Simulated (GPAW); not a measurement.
# X-ray absorption near the S K edge of GeS, by direction of the field

GeS in the orthorhombic space group Pnma; a = 10.481 Å, b = 3.646 Å and c = 4.299 Å. The nearest neighbours of the S atom in question are three Ge at 2.44 Å. The S K edge was computed with PBE in GPAW, from dipole transitions into the empty bands. One of the 16 atoms of the repeated cell carries a full core hole. The lines are broadened by a Gaussian of 0.9 eV full width that widens to 3.5 eV at 25 eV.

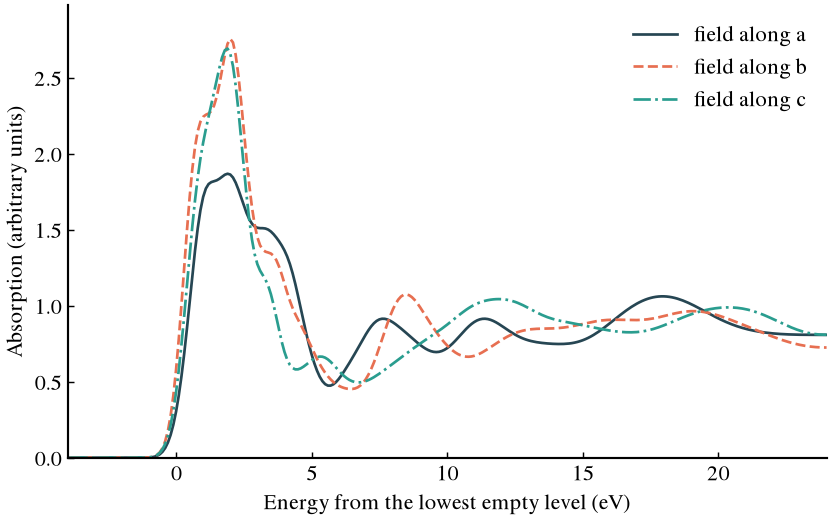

The highest maximum belongs to the field along b, at 2.0 eV; the curve for the field along c peaks at 1.9 eV with 98 % of that height and the curve for the field along a peaks at 1.9 eV with 68 % of that height. At a K edge the field picks out the empty p states that point along it, so the difference shows how these are oriented. The cell is small for a core hole: its images are 5.6 Å away.

What the underlying runs cost (GPAW, PBE, GeS, cutoff 430 eV), all on 4 MPI ranks of Arm Neoverse V2, shared host:

| run | atoms | k-mesh | spectrum's k-mesh | empty bands | core hole | wall time |
| --- | --- | --- | --- | --- | --- | --- |
| SCF | 8 | 3×7×6 | – | – | – | 30 s |
| core-level spectrum | 16 | 3×3×2 | 5×5×3 | 198 | FCH | 6.4 min |
